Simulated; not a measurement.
# Monolayer CuTe as photoemission might map it

A single sheet of CuTe, cut from the crystal (space group Pmmn), with relaxed atoms (a = 3.088 Å and b = 3.883 Å in the plane). On the left, the states along lines of the zone; on the right, cuts at fixed wave vector, each scaled to its own maximum. Calculated with the PBEsol functional (a plane-wave cutoff of 420 eV and 8 × 8 × 1 k-points). Zero is the Fermi level.

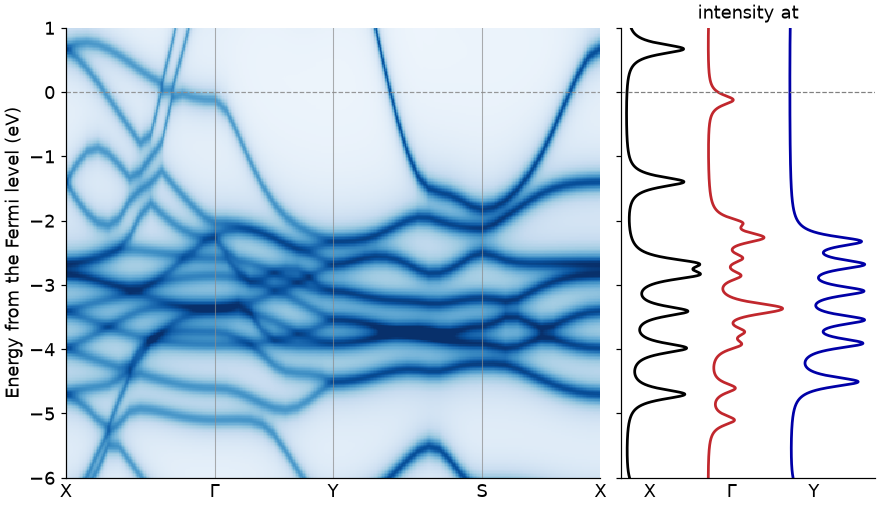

Bands cross the Fermi level on this path, so the sheet is a metal in this calculation. Read downwards, the filled peaks at X begin at −1.40, −2.68 and −2.83 eV.

For this picture levels are drawn 200 meV wide (full width at half height), and joined by number between the computed points, so a crossing can look like a narrow gap; dark means much weight. The map holds no matrix elements and no lifetime beyond the drawn width, so a measured spectrum would differ in brightness. Photoemission itself sees only the part below zero. Spin–orbit coupling is left out; with Te it would split and shift some states.

Measured cost: 5.7 s on 4 threads of Intel Xeon Gold 6455B (Sapphire Rapids), shared host (SCF, states at listed k-points, fields at the nuclei and DOS, PBEsol, CuTe, 4 atoms, k-mesh 8×8×1, cutoff 420 eV).
